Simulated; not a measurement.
**AlNH₂ (singlet): PBE, r2SCAN, PBE0, B3LYP, wB97M-V, B2PLYP, RPA-PBE over vertical spin and charge gaps, cc-pVTZ**

Aim: run AlNH₂ (singlet) with these functionals over vertical spin and charge gaps, and hold them against the top wave-function level at the same points.

The runs use an electronic-structure code, Gaussian basis; cc-pVTZ, all electrons in the functionals, frozen cores in the correlation of double hybrids and RPA.

Plan: PBE, r2SCAN, PBE0, B3LYP, wB97M-V, B2PLYP, RPA-PBE, at charge 0, singlet; charge 0, triplet; charge 1, doublet.

10 further runs of the same task are left out: 6 for a known fault of the program, 4 set aside as unsound or not needed.

### Step 1. What is computed

The geometry is a PBE0/def2-TZVP stationary point (not a proven minimum).

4 atoms, charge 0, spin multiplicity 1.

Atoms are counted from 1 here; the program's logs count them from 0.

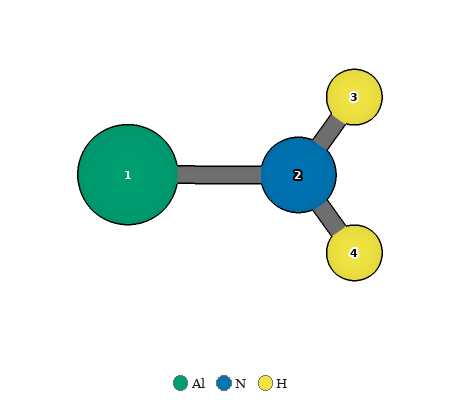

The structure; aluminium teal, nitrogen blue, hydrogen yellow; atoms are numbered from 1 in the order of the file.

Coordinates:

```xyz
4
AlH2N
Al    0.00000    0.00000    0.69681
N     0.00000    0.00000   -1.09924
H     0.00000    0.82226   -1.68874
H     0.00000   -0.82226   -1.68874
```

No dispersion term is added; wB97M-V holds VV10 nonlocal correlation. B3LYP takes the VWN-RPA correlation.

The geometry shown and the zero of energy belong to the point charge 0, singlet. The yardstick, UCCSD(T), and other wave-function levels (R restricted, U unrestricted, valence and pair active spaces) come from earlier runs.

### Step 2. PBE, charge 0, singlet

File in.yaml:

```yaml
crystal:
  periodic: [false, false, false]
  atoms:
    - {symbol: Al, position_ang: [0.000000, 0.000000, 0.696811]}
    - {symbol: N, position_ang: [0.000000, 0.000000, -1.099242]}
    - {symbol: H, position_ang: [0.000000, 0.822256, -1.688737]}
    - {symbol: H, position_ang: [0.000000, -0.822256, -1.688737]}
basis:
  gaussian: {orbitals: cc-pVTZ}
magnetization: {spin_polarized: true, initial_magnetization: 0}
hamiltonian: {xc: {name: PBE}}
output: {orbitals: {seedname: orbitals}}
```

The run is started by

```console
$ dft run in.yaml --threads 1 --pin off --events-out ev --progress --plain --max-ram 2816MiB --backend cpu
```

What it wrote:

```text
Functional definition: PBE
  name "PBE"
  cite "Perdew, Burke & Ernzerhof, Phys. Rev. Lett. 77, 3865 (1996) doi:10.1103/PhysRevLett.77.3865"
  parent pbe
  parameter kappa = 0.804
  parameter beta = 0.06672455060314922
  exchange = pbe_x(kappa = kappa, mu = beta*pi^2/3)
  correlation = pbe_c(beta = beta)
568 factors; their error is unknown
mean field evaluation 1: about -8103.8666 eV, gradient 5.4e1 eV
mean field evaluation 2: about -8034.8366 eV, gradient 1.0e2 eV
mean field evaluation 4: about -8114.6296 eV, gradient 6.2e0 eV
mean field evaluation 8: about -8114.9539 eV, gradient 1.1e-1 eV
mean field evaluation 16: about -8114.7770 eV, gradient 1.6e0 eV
mean field -8114.95392666 eV, -298.2190562913 hartree, gradient 4.5e-5 eV, S^2 0.000000; 1 other end points of the search recorded, 0 dependent functions left out
reference -8114.95395594 eV, -298.2190573676 hartree; 11, 11 occupied and 81, 81 virtual orbitals, 568 factors
Total energy: -8114.95395594 eV, -298.2190573676 hartree
```

Run time: 1.5 s. Hardware: 1 thread of AMD EPYC 7R13, shared host.

From the report: ⟨S²⟩ of the determinant 0.000 (pure singlet: 0.00).

### Step 3. PBE, charge 0, triplet

Changes to in.yaml since step 2:

```diff
@@ -9,3 +9,3 @@
   gaussian: {orbitals: cc-pVTZ}
-magnetization: {spin_polarized: true, initial_magnetization: 0}
+magnetization: {spin_polarized: true, initial_magnetization: 2}
 hamiltonian: {xc: {name: PBE}}
```

The run is started by

```console
$ dft run in.yaml --threads 2 --pin off --events-out ev --progress --plain --max-ram 16896MiB --backend cuda --devices 0, --max-vram 18GiB
```

What it wrote:

```text
Functional definition: PBE
  name "PBE"
  cite "Perdew, Burke & Ernzerhof, Phys. Rev. Lett. 77, 3865 (1996) doi:10.1103/PhysRevLett.77.3865"
  parent pbe
  parameter kappa = 0.804
  parameter beta = 0.06672455060314922
  exchange = pbe_x(kappa = kappa, mu = beta*pi^2/3)
  correlation = pbe_c(beta = beta)
568 factors; their error is unknown
mean field evaluation 1: about -8101.1062 eV, gradient 5.3e1 eV
mean field evaluation 2: about -8015.0101 eV, gradient 1.1e2 eV
mean field evaluation 4: about -8112.2368 eV, gradient 6.0e0 eV
mean field evaluation 8: about -8112.5366 eV, gradient 1.8e-1 eV
mean field evaluation 16: about -8112.5261 eV, gradient 7.1e-5 eV
mean field evaluation 32: about -8107.5939 eV, gradient 1.7e1 eV
mean field evaluation 64: about -8112.0851 eV, gradient 3.4e0 eV
mean field -8112.52606557 eV, -298.1298340422 hartree, gradient 3.9e-6 eV, S^2 2.004596; 11 other end points of the search recorded, 0 dependent functions left out
reference -8112.52609860 eV, -298.1298352557 hartree; 12, 10 occupied and 80, 82 virtual orbitals, 568 factors
Total energy: -8112.52609860 eV, -298.1298352557 hartree
```

It took 7 s on 1 × H100 (card shared with other runs) with 2 threads of AMD EPYC 7R13, shared host; peak host memory 0.8 GiB.

From the report: ⟨S²⟩ of the determinant 2.005 (pure triplet: 2.00).

From charge 0, singlet: +2.428 eV.

### Step 4. PBE, charge 1, doublet

Changes to in.yaml since step 3:

```diff
@@ -9,3 +9,4 @@
   gaussian: {orbitals: cc-pVTZ}
-magnetization: {spin_polarized: true, initial_magnetization: 2}
+total_charge: 1
+magnetization: {spin_polarized: true, initial_magnetization: 1}
 hamiltonian: {xc: {name: PBE}}
```

Launched as before.

What it wrote:

```text
Functional definition: PBE
  name "PBE"
  cite "Perdew, Burke & Ernzerhof, Phys. Rev. Lett. 77, 3865 (1996) doi:10.1103/PhysRevLett.77.3865"
  parent pbe
  parameter kappa = 0.804
  parameter beta = 0.06672455060314922
  exchange = pbe_x(kappa = kappa, mu = beta*pi^2/3)
  correlation = pbe_c(beta = beta)
568 factors; their error is unknown
mean field evaluation 1: about -8078.6071 eV, gradient 8.5e1 eV
mean field evaluation 2: about -7907.9321 eV, gradient 1.3e2 eV
mean field evaluation 4: about -8099.8176 eV, gradient 2.8e1 eV
mean field evaluation 8: about -8106.6053 eV, gradient 3.1e-1 eV
mean field evaluation 16: about -8106.5969 eV, gradient 4.2e-5 eV
mean field evaluation 32: about -8106.0347 eV, gradient 3.3e0 eV
mean field -8106.59686987 eV, -297.9119401188 hartree, gradient 1.2e-5 eV, S^2 0.753340; 4 other end points of the search recorded, 0 dependent functions left out
reference -8106.59690590 eV, -297.9119414432 hartree; 11, 10 occupied and 81, 82 virtual orbitals, 568 factors
Total energy: -8106.59690590 eV, -297.9119414432 hartree
```

Wall time 2.3 s (1 × H100 (card shared with other runs) with 2 threads of AMD EPYC 7R13, shared host); peak host memory 0.79 GiB.

From the report: ⟨S²⟩ of the determinant 0.753 (pure doublet: 0.75).

From charge 0, singlet: +8.357 eV.

### Step 5. r2SCAN, charge 0, singlet

Changes to in.yaml since step 4:

```diff
@@ -9,5 +9,4 @@
   gaussian: {orbitals: cc-pVTZ}
-total_charge: 1
-magnetization: {spin_polarized: true, initial_magnetization: 1}
-hamiltonian: {xc: {name: PBE}}
-output: {orbitals: {seedname: orbitals}}
+magnetization: {spin_polarized: true, initial_magnetization: 0}
+hamiltonian: {xc: {name: r2SCAN}}
+output: {forces: true}
```

The run is started by

```console
$ dft run in.yaml --threads 1 --pin off --events-out ev --progress --plain --max-ram 2816MiB --backend cpu
```

What it wrote (excerpt; [...] marks lines left out):

```text
Functional definition: r2SCAN
  name "r2SCAN"
  cite "Furness, Kaplan, Ning, Perdew & Sun, J. Phys. Chem. Lett. 11, 8208 (2020) doi:10.1021/acs.jpclett.0c02405"
  cite "Furness, Kaplan, Ning, Perdew & Sun, J. Phys. Chem. Lett. 11, 9248 (2020) doi:10.1021/acs.jpclett.0c03077"
  parent r2scan
[...]
568 factors; their error is unknown
[...]
mean field -8118.82506943 eV, -298.3613181643 hartree, gradient 4.2e-6 eV, S^2 0.000000; 2 other end points of the search recorded, 0 dependent functions left out
[...]
reference -8118.82508212 eV, -298.3613186304 hartree; 11, 11 occupied and 81, 81 virtual orbitals, 568 factors
Total energy: -8118.82508212 eV, -298.3613186304 hartree
Atom 0 at     0.000000     0.000000     0.696811 Å, force     0.000000    -0.000000     0.102289 eV/Å
Atom 1 at     0.000000     0.000000    -1.099242 Å, force    -0.000000    -0.000000     0.011424 eV/Å
Atom 2 at     0.000000     0.822256    -1.688737 Å, force     0.000000     0.000421    -0.056857 eV/Å
Atom 3 at     0.000000    -0.822256    -1.688737 Å, force     0.000000    -0.000421    -0.056857 eV/Å
Dipole moment:     0.000000     0.000000    -0.338916 e Å
```

It took 3.4 s on 1 thread of AMD EPYC 7R13, shared host.

From the report: ⟨S²⟩ of the determinant 0.000 (pure singlet: 0.00).

### Step 6. r2SCAN, charge 0, triplet

Changes to in.yaml since step 5:

```diff
@@ -9,3 +9,3 @@
   gaussian: {orbitals: cc-pVTZ}
-magnetization: {spin_polarized: true, initial_magnetization: 0}
+magnetization: {spin_polarized: true, initial_magnetization: 2}
 hamiltonian: {xc: {name: r2SCAN}}
```

The run is started by

```console
$ dft run in.yaml --threads 2 --pin off --events-out ev --progress --plain --max-ram 16896MiB --backend cuda --devices 0, --max-vram 18GiB
```

What it wrote (excerpt; [...] marks lines left out):

```text
Functional definition: r2SCAN
  name "r2SCAN"
  cite "Furness, Kaplan, Ning, Perdew & Sun, J. Phys. Chem. Lett. 11, 8208 (2020) doi:10.1021/acs.jpclett.0c02405"
  cite "Furness, Kaplan, Ning, Perdew & Sun, J. Phys. Chem. Lett. 11, 9248 (2020) doi:10.1021/acs.jpclett.0c03077"
  parent r2scan
[...]
568 factors; their error is unknown
[...]
mean field -8116.61977512 eV, -298.2802750932 hartree, gradient 1.5e-5 eV, S^2 2.005426; 3 other end points of the search recorded, 0 dependent functions left out
[...]
reference -8116.61978999 eV, -298.2802756396 hartree; 12, 10 occupied and 80, 82 virtual orbitals, 568 factors
Total energy: -8116.61978999 eV, -298.2802756396 hartree
Atom 0 at     0.000000     0.000000     0.696811 Å, force     0.000000    -0.000000    -0.457546 eV/Å
Atom 1 at     0.000000     0.000000    -1.099242 Å, force    -0.000000    -0.000000    -0.010607 eV/Å
Atom 2 at     0.000000     0.822256    -1.688737 Å, force     0.000000    -0.019726     0.234076 eV/Å
Atom 3 at     0.000000    -0.822256    -1.688737 Å, force     0.000000     0.019726     0.234077 eV/Å
Dipole moment:     0.000000    -0.000000    -0.162603 e Å
```

It took 4.8 s on 1 × H100 (card shared with other runs) with 2 threads of AMD EPYC 7R13, shared host; peak host memory 0.81 GiB.

From the report: ⟨S²⟩ of the determinant 2.005 (pure triplet: 2.00).

From charge 0, singlet: +2.205 eV.

### Step 7. r2SCAN, charge 1, doublet

Changes to in.yaml since step 6:

```diff
@@ -9,4 +9,4 @@
   gaussian: {orbitals: cc-pVTZ}
-magnetization: {spin_polarized: true, initial_magnetization: 2}
+total_charge: 1
+magnetization: {spin_polarized: true, initial_magnetization: 1}
 hamiltonian: {xc: {name: r2SCAN}}
-output: {forces: true}
```

The command is unchanged.

What it wrote:

```text
Functional definition: r2SCAN
  name "r2SCAN"
  cite "Furness, Kaplan, Ning, Perdew & Sun, J. Phys. Chem. Lett. 11, 8208 (2020) doi:10.1021/acs.jpclett.0c02405"
  cite "Furness, Kaplan, Ning, Perdew & Sun, J. Phys. Chem. Lett. 11, 9248 (2020) doi:10.1021/acs.jpclett.0c03077"
  parent r2scan
  parameter k0 = 0.174
  parameter k1 = 0.065
  parameter a1 = 4.9479
  exchange = r2scan_x(k0 = k0, k1 = k1, a1 = a1)
  correlation = r2scan_c
568 factors; their error is unknown
mean field evaluation 1: about -8086.4005 eV, gradient 7.9e1 eV
mean field evaluation 2: about -7931.7042 eV, gradient 1.3e2 eV
mean field evaluation 4: about -8109.8421 eV, gradient 1.1e1 eV
mean field evaluation 8: about -8110.6120 eV, gradient 1.5e-1 eV
mean field evaluation 16: about -8110.6022 eV, gradient 2.9e-4 eV
mean field evaluation 32: about -8106.6815 eV, gradient 1.9e1 eV
mean field -8110.60217407 eV, -298.0591323333 hartree, gradient 3.8e-5 eV, S^2 0.755789; 4 other end points of the search recorded, 0 dependent functions left out
reference -8110.60218919 eV, -298.0591328892 hartree; 11, 10 occupied and 81, 82 virtual orbitals, 568 factors
Total energy: -8110.60218919 eV, -298.0591328892 hartree
```

It took 2.5 s on 1 × H100 (card shared with other runs) with 2 threads of AMD EPYC 7R13, shared host; peak host memory 0.81 GiB.

From the report: ⟨S²⟩ of the determinant 0.756 (pure doublet: 0.75).

From charge 0, singlet: +8.223 eV.

### Step 8. PBE0, charge 0, singlet

Changes to in.yaml since step 7:

```diff
@@ -9,4 +9,4 @@
   gaussian: {orbitals: cc-pVTZ}
-total_charge: 1
-magnetization: {spin_polarized: true, initial_magnetization: 1}
-hamiltonian: {xc: {name: r2SCAN}}
+magnetization: {spin_polarized: true, initial_magnetization: 0}
+hamiltonian: {xc: {name: PBE0}}
+output: {forces: true, orbitals: {seedname: orbitals}}
```

The run is started by

```console
$ dft run in.yaml --threads 1 --pin off --events-out ev --progress --plain --max-ram 2816MiB --backend cpu
```

What it wrote (excerpt; [...] marks lines left out):

```text
Functional definition: PBE0
  name "PBE0"
  cite "Adamo & Barone, J. Chem. Phys. 110, 6158 (1999) doi:10.1063/1.478522"
  cite "Perdew, Burke & Ernzerhof, Phys. Rev. Lett. 77, 3865 (1996) doi:10.1103/PhysRevLett.77.3865"
  parent pbe
[...]
583 factors; their error is unknown
[...]
mean field -8115.61782516 eV, -298.2434541113 hartree, gradient 3.2e-5 eV, S^2 0.000000; 1 other end points of the search recorded, 0 dependent functions left out
[...]
reference -8115.61784750 eV, -298.2434549322 hartree; 11, 11 occupied and 81, 81 virtual orbitals, 583 factors
Total energy: -8115.61784750 eV, -298.2434549322 hartree
Atom 0 at     0.000000     0.000000     0.696811 Å, force    -0.000000    -0.000000     0.091365 eV/Å
Atom 1 at     0.000000     0.000000    -1.099242 Å, force     0.000000    -0.000000    -0.083850 eV/Å
Atom 2 at     0.000000     0.822256    -1.688737 Å, force    -0.000000    -0.031740    -0.003758 eV/Å
Atom 3 at     0.000000    -0.822256    -1.688737 Å, force    -0.000000     0.031740    -0.003758 eV/Å
Dipole moment:     0.000000     0.000000    -0.313496 e Å
```

It took 1.7 s on 1 thread of AMD EPYC 7R13, shared host.

From the report: ⟨S²⟩ of the determinant 0.000 (pure singlet: 0.00).

### Step 9. PBE0, charge 0, triplet

Changes to in.yaml since step 8:

```diff
@@ -9,3 +9,3 @@
   gaussian: {orbitals: cc-pVTZ}
-magnetization: {spin_polarized: true, initial_magnetization: 0}
+magnetization: {spin_polarized: true, initial_magnetization: 2}
 hamiltonian: {xc: {name: PBE0}}
```

The run is started by

```console
$ dft run in.yaml --threads 2 --pin off --events-out ev --progress --plain --max-ram 16896MiB --backend cuda --devices 0, --max-vram 18GiB
```

What it wrote (excerpt; [...] marks lines left out):

```text
Functional definition: PBE0
  name "PBE0"
  cite "Adamo & Barone, J. Chem. Phys. 110, 6158 (1999) doi:10.1063/1.478522"
  cite "Perdew, Burke & Ernzerhof, Phys. Rev. Lett. 77, 3865 (1996) doi:10.1103/PhysRevLett.77.3865"
  parent pbe
[...]
583 factors; their error is unknown
[...]
mean field -8113.24105476 eV, -298.1561094100 hartree, gradient 2.7e-5 eV, S^2 2.003615; 1 other end points of the search recorded, 0 dependent functions left out
[...]
reference -8113.24108019 eV, -298.1561103445 hartree; 12, 10 occupied and 80, 82 virtual orbitals, 583 factors
Total energy: -8113.24108019 eV, -298.1561103445 hartree
Atom 0 at     0.000000     0.000000     0.696811 Å, force    -0.000000    -0.000000    -0.533844 eV/Å
Atom 1 at     0.000000     0.000000    -1.099242 Å, force     0.000000    -0.000000    -0.069105 eV/Å
Atom 2 at     0.000000     0.822256    -1.688737 Å, force    -0.000000    -0.037169     0.301474 eV/Å
Atom 3 at     0.000000    -0.822256    -1.688737 Å, force    -0.000000     0.037169     0.301474 eV/Å
Dipole moment:     0.000000    -0.000000    -0.162314 e Å
```

Run time: 4.2 s. Hardware: 1 × H100 (card shared with other runs) with 2 threads of AMD EPYC 7R13, shared host; peak host memory 0.81 GiB.

From the report: ⟨S²⟩ of the determinant 2.004 (pure triplet: 2.00).

From charge 0, singlet: +2.377 eV.

### Step 10. PBE0, charge 1, doublet

Changes to in.yaml since step 9:

```diff
@@ -9,4 +9,5 @@
   gaussian: {orbitals: cc-pVTZ}
-magnetization: {spin_polarized: true, initial_magnetization: 2}
+total_charge: 1
+magnetization: {spin_polarized: true, initial_magnetization: 1}
 hamiltonian: {xc: {name: PBE0}}
-output: {forces: true, orbitals: {seedname: orbitals}}
+output: {orbitals: {seedname: orbitals}}
```

Launched as before.

What it wrote:

```text
Functional definition: PBE0
  name "PBE0"
  cite "Adamo & Barone, J. Chem. Phys. 110, 6158 (1999) doi:10.1063/1.478522"
  cite "Perdew, Burke & Ernzerhof, Phys. Rev. Lett. 77, 3865 (1996) doi:10.1103/PhysRevLett.77.3865"
  parent pbe
  parameter a = 0.25
  parameter kappa = 0.804
  parameter beta = 0.06672455060314922
  exchange = (1 - a)*pbe_x(kappa = kappa, mu = beta*pi^2/3) + a*exact_x
  correlation = pbe_c(beta = beta)
583 factors; their error is unknown
mean field evaluation 1: about -8085.7677 eV, gradient 7.4e1 eV
mean field evaluation 2: about -8005.2338 eV, gradient 1.1e2 eV
mean field evaluation 4: about -8107.0904 eV, gradient 5.1e0 eV
mean field evaluation 8: about -8107.2563 eV, gradient 1.4e-1 eV
mean field evaluation 16: about -8107.2566 eV, gradient 4.8e-5 eV
mean field -8107.25659066 eV, -297.9361844110 hartree, gradient 4.8e-5 eV, S^2 0.753289; 1 other end points of the search recorded, 0 dependent functions left out
reference -8107.25661740 eV, -297.9361853934 hartree; 11, 10 occupied and 81, 82 virtual orbitals, 583 factors
Total energy: -8107.25661740 eV, -297.9361853934 hartree
```

Run time: 2.5 s. Hardware: 1 × H100 (card shared with other runs) with 2 threads of AMD EPYC 7R13, shared host; peak host memory 0.8 GiB.

From the report: ⟨S²⟩ of the determinant 0.753 (pure doublet: 0.75).

From charge 0, singlet: +8.361 eV.

### Step 11. B3LYP, charge 0, singlet

Changes to in.yaml since step 10:

```diff
@@ -9,5 +9,3 @@
   gaussian: {orbitals: cc-pVTZ}
-total_charge: 1
-magnetization: {spin_polarized: true, initial_magnetization: 1}
-hamiltonian: {xc: {name: PBE0}}
-output: {orbitals: {seedname: orbitals}}
+magnetization: {spin_polarized: true, initial_magnetization: 0}
+hamiltonian: {xc: {name: B3LYP}}
```

The run is started by

```console
$ dft run in.yaml --threads 1 --pin off --events-out ev --progress --plain --max-ram 2816MiB --backend cpu
```

What it wrote:

```text
Functional definition: B3LYP
  name "B3LYP"
  cite "Stephens, Devlin, Chabalowski & Frisch, J. Phys. Chem. 98, 11623 (1994) doi:10.1021/j100096a001"
  cite "Becke, Phys. Rev. A 38, 3098 (1988) doi:10.1103/PhysRevA.38.3098"
  cite "Lee, Yang & Parr, Phys. Rev. B 37, 785 (1988) doi:10.1103/PhysRevB.37.785"
  cite "Vosko, Wilk & Nusair, Can. J. Phys. 58, 1200 (1980) doi:10.1139/p80-159"
  parameter a0 = 0.2
  parameter ax = 0.72
  parameter ac = 0.81
  exchange = (1 - a0 - ax)*slater_x + ax*b88_x + a0*exact_x
  correlation = (1 - ac)*vwn_rpa_c + ac*lyp_c
580 factors; their error is unknown
mean field evaluation 1: about -8112.0592 eV, gradient 4.9e1 eV
mean field evaluation 2: about -8071.2760 eV, gradient 8.8e1 eV
mean field evaluation 4: about -8121.2061 eV, gradient 2.4e0 eV
mean field evaluation 8: about -8121.2510 eV, gradient 1.2e-2 eV
mean field -8121.25096610 eV, -298.4504682225 hartree, gradient 4.8e-5 eV, S^2 0.000000; 0 other end points of the search recorded, 0 dependent functions left out
reference -8121.25114851 eV, -298.4504749260 hartree; 11, 11 occupied and 81, 81 virtual orbitals, 580 factors
Total energy: -8121.25114851 eV, -298.4504749260 hartree
```

It took 1.4 s on 1 thread of AMD EPYC 7R13, shared host.

From the report: ⟨S²⟩ of the determinant 0.000 (pure singlet: 0.00).

### Step 12. B3LYP, charge 0, triplet

Changes to in.yaml since step 11:

```diff
@@ -9,3 +9,3 @@
   gaussian: {orbitals: cc-pVTZ}
-magnetization: {spin_polarized: true, initial_magnetization: 0}
+magnetization: {spin_polarized: true, initial_magnetization: 2}
 hamiltonian: {xc: {name: B3LYP}}
```

The run is started by

```console
$ dft run in.yaml --threads 2 --pin off --events-out ev --progress --plain --max-ram 16896MiB --backend cuda --devices 0, --max-vram 18GiB
```

What it wrote (excerpt; [...] marks lines left out):

```text
Functional definition: B3LYP
  name "B3LYP"
  cite "Stephens, Devlin, Chabalowski & Frisch, J. Phys. Chem. 98, 11623 (1994) doi:10.1021/j100096a001"
  cite "Becke, Phys. Rev. A 38, 3098 (1988) doi:10.1103/PhysRevA.38.3098"
  cite "Lee, Yang & Parr, Phys. Rev. B 37, 785 (1988) doi:10.1103/PhysRevB.37.785"
  cite "Vosko, Wilk & Nusair, Can. J. Phys. 58, 1200 (1980) doi:10.1139/p80-159"
[...]
580 factors; their error is unknown
[...]
mean field -8118.63279557 eV, -298.3542522303 hartree, gradient 3.2e-5 eV, S^2 2.001991; 1 other end points of the search recorded, 0 dependent functions left out
reference -8118.63297733 eV, -298.3542589097 hartree; 12, 10 occupied and 80, 82 virtual orbitals, 580 factors
Total energy: -8118.63297733 eV, -298.3542589097 hartree
```

It took 6 s on 1 × H100 (card shared with other runs) with 2 threads of AMD EPYC 7R13, shared host; peak host memory 0.81 GiB.

From the report: ⟨S²⟩ of the determinant 2.002 (pure triplet: 2.00).

From charge 0, singlet: +2.618 eV.

### Step 13. B3LYP, charge 1, doublet

Changes to in.yaml since step 12:

```diff
@@ -9,3 +9,4 @@
   gaussian: {orbitals: cc-pVTZ}
-magnetization: {spin_polarized: true, initial_magnetization: 2}
+total_charge: 1
+magnetization: {spin_polarized: true, initial_magnetization: 1}
 hamiltonian: {xc: {name: B3LYP}}
```

Same command.

What it wrote (excerpt; [...] marks lines left out):

```text
Functional definition: B3LYP
  name "B3LYP"
  cite "Stephens, Devlin, Chabalowski & Frisch, J. Phys. Chem. 98, 11623 (1994) doi:10.1021/j100096a001"
  cite "Becke, Phys. Rev. A 38, 3098 (1988) doi:10.1103/PhysRevA.38.3098"
  cite "Lee, Yang & Parr, Phys. Rev. B 37, 785 (1988) doi:10.1103/PhysRevB.37.785"
  cite "Vosko, Wilk & Nusair, Can. J. Phys. 58, 1200 (1980) doi:10.1139/p80-159"
[...]
580 factors; their error is unknown
[...]
mean field -8112.75769508 eV, -298.1383462697 hartree, gradient 2.7e-5 eV, S^2 0.752338; 1 other end points of the search recorded, 0 dependent functions left out
reference -8112.75789013 eV, -298.1383534375 hartree; 11, 10 occupied and 81, 82 virtual orbitals, 580 factors
Total energy: -8112.75789013 eV, -298.1383534375 hartree
```

Run time: 3.3 s. Hardware: 1 × H100 (card shared with other runs) with 2 threads of AMD EPYC 7R13, shared host; peak host memory 0.8 GiB.

From the report: ⟨S²⟩ of the determinant 0.752 (pure doublet: 0.75).

From charge 0, singlet: +8.493 eV.

[end of part 1 of 2]
